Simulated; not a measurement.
# ε₂ of BeTe by r²SCAN, LDA and PBE

BeTe (space group F4̄3m, No. 216), a = 5.540 Å. The same cell was run with r²SCAN, LDA and PBE on 8 × 8 × 8 k-points, from independent transitions between the bands. The plot shows ε₂.

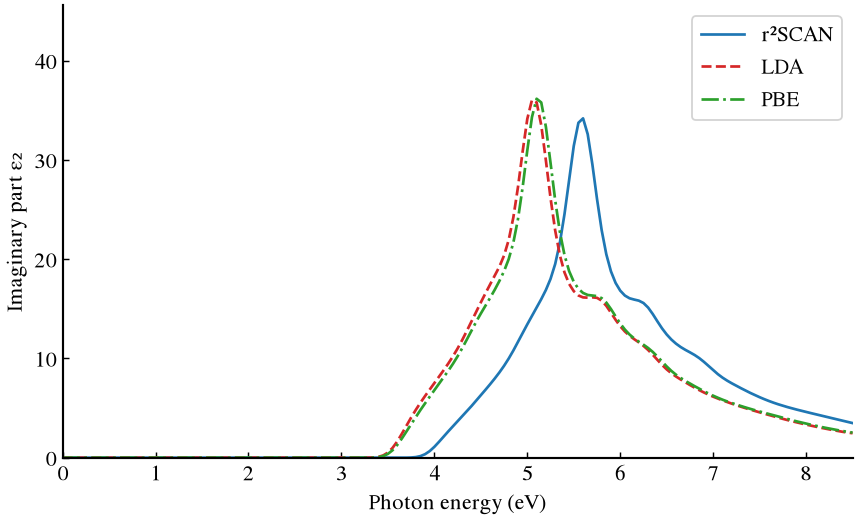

```
functional  smallest vertical gap (eV)    ε∞  one peak of ε₂ (eV)
    r²SCAN                        3.97  7.24                  5.6
       LDA                        3.58  8.18                  5.1
       PBE                        3.59  8.08                  5.1
```

r²SCAN opens the widest vertical gap, 3.97 eV, 0.39 eV more than LDA, and has the lowest ε∞. Moved up by 0.50 eV, the curve of LDA stays within 8 % of the tallest peak from that of r²SCAN. Small bumps can be left over from the k-mesh. The attraction between electron and hole is left out; it would move strength to lower energies. Local fields are left out. With r²SCAN the smallest gap of all, 2.27 eV on the mesh, is indirect; the weak absorption that sets in there needs phonons and is missing here. All of these functionals as a rule give too small a gap. Spin–orbit coupling, sizeable for Te, isn't included.

Values given without a source come from calculations.

Run times and hardware (SCF and optical response, BeTe, 2 atoms, k-mesh 7×7×7, dense mesh 8×8×8), all on 4 threads of AMD EPYC 9R14 (Zen 4), shared host:

| level | cutoff | wall time |
| --- | --- | --- |
| PBE | 420 eV | 3.4 s |
| LDA | 420 eV | 3.4 s |
| r2SCAN | 500 eV | 4.8 s |
